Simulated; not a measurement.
# CuCl and CuI side by side

CuCl and CuI in one structure type (F4̄3m), both calculated with the PBE functional. They differ in one element alone, Cl and I, which stand in one column of the periodic table. Each panel has its zero at its own valence-band top.

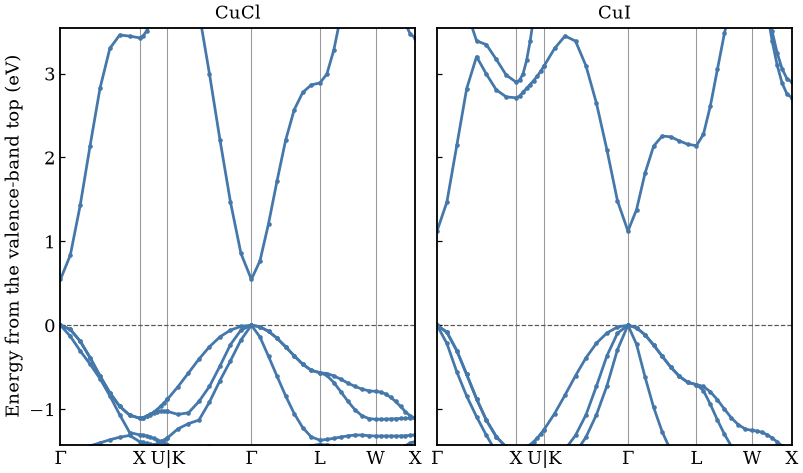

```
compound  a (Å)  gap on the path (eV)    kind  valence top  conduction bottom
    CuCl   5.41                  0.55  direct            Γ                  Γ
     CuI   6.06                  1.12  direct            Γ                  Γ
```

From CuCl to CuI the gap rises, from 0.55 to 1.12 eV. Both gaps are direct on this path. Spin–orbit coupling is left out, which matters most for the heaviest of them.

Measured cost of the runs behind these results (PBE, 2 atoms, cutoff 420 eV), all on 4 threads of Arm Neoverse V2, shared host:

| run | formula | k-mesh | dense mesh | wall time |
| --- | --- | --- | --- | --- |
| SCF | CuCl | 12×12×12 | – | 1.4 s |
| SCF, dense-mesh levels and bands, from a saved state | CuCl | 12×12×12 | 18×18×18 | 4.2 s |
| SCF | CuI | 8×8×8 | – | 1.6 s |
| SCF, dense-mesh levels and bands, from a saved state | CuI | 8×8×8 | 16×16×16 | 5.1 s |
